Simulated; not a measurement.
# Structure of HfOs

HfOs (space group Pm3̄m, No. 221), a = 3.225 Å. Cell and atoms were relaxed with PBEsol.

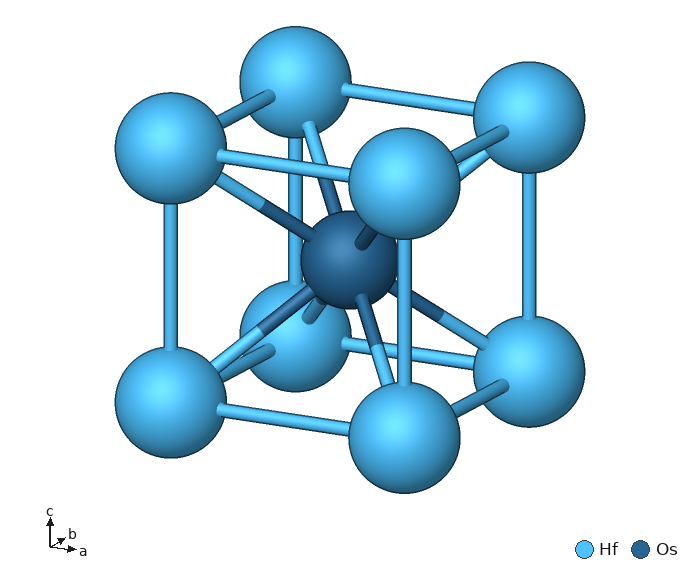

Each Hf has eight Os and six Hf neighbours, eight at 2.79 Å and six at 3.22 Å. Each Os has eight Hf neighbours, 2.79 Å away, at the corners of a regular cube.

The conventional cell holds 1 formula unit in 33.5 Å³, which makes a density of 18.26 g/cm³.

The run (cell relaxation, PBEsol, HfOs, 2 atoms, k-mesh 16×16×16, cutoff 420 eV) took 9.2 s on 4 threads of Arm Neoverse V1, shared host.
